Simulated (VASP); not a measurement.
# VSe₂ seen along its three axes

VSe₂ (space group P3̄m1, No. 164), with a = 3.265 Å and c = 6.451 Å. The picture shows the structure after relaxing cell and atoms with AM05 in VASP.

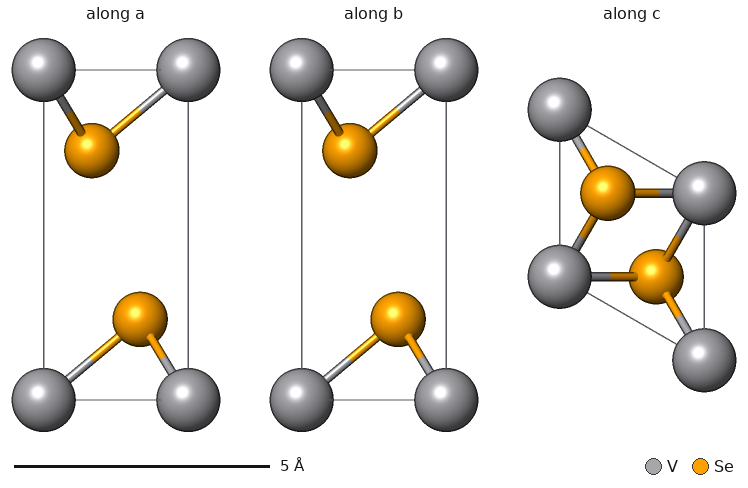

Down c the outline of the cell is a rhombus with angles of 60° and 120°, 3.26 Å on a side. The other two views show the cell's height c = 6.45 Å.

Atoms that lie behind one another merge in such a view: the 10 balls drawn show at 6 places down a, 6 places down b and 6 places down c.

Measured cost: 3.5 min on 4 MPI ranks of Intel Xeon 6975P-C (Granite Rapids), shared host (VASP, cell relaxation, AM05, spin-polarised, VSe2, 3 atoms, k-mesh 9×9×5, cutoff 520 eV).
